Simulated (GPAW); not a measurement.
```
CELL_PARAMETERS angstrom
3.99980 0.00000 0.00000
0.00000 3.99980 0.00000
0.00000 0.00000 4.01800
ATOMIC_POSITIONS crystal
Ba 0.00000 0.00000 0.00000
Ti 0.50000 0.50000 0.49000
O 0.00000 0.50000 0.51700
O 0.50000 0.00000 0.51700
O 0.50000 0.50000 0.01900
```

Space group P4mm; computed pressure about 2 GPa in this cell.

Computed with GPAW, Kohn-Sham DFT of a periodic cell, PBE, GPAW PAW data sets (gpaw-data 1.2.1).

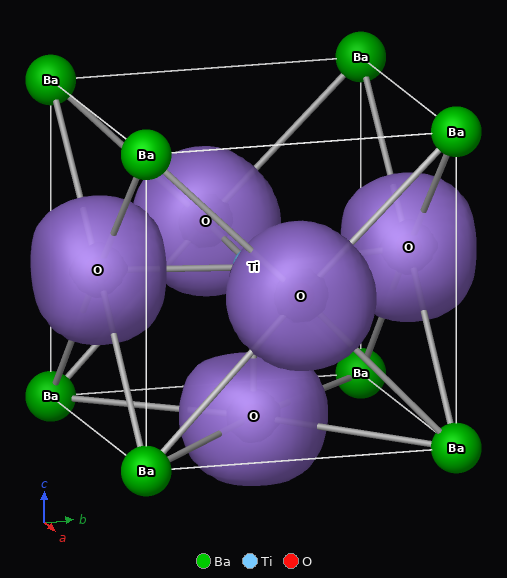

BaTiO$_{3}$. Isosurface of the ELF at 0.65 (purple), seen slightly off an axis. Core shells and regions of very low density are left out. Sticks mark near contacts.

> Identify the bonds, lone pairs and shells in this picture.

The surface consists of three regions wrapped around O (the valence shell of each), counted in one cell of 5 atoms. Any copies at cell faces, edges or corners count once. Profiles from the grid: Ti–O (1.89 Å): the ELF peaks at about 0.85 in the valence shell of O, 0.6 Å from its nucleus, and drops to about 0.25 between the two atoms: no localised pair shows between them. Ba–O (2.79 Å): the ELF is about 0.15 at the midpoint: an ionic contact with no shared pair.

Cost: the GPAW run behind this (5 atoms in its input) took 31 s on one thread of Arm Neoverse V1. The host was shared with other jobs.
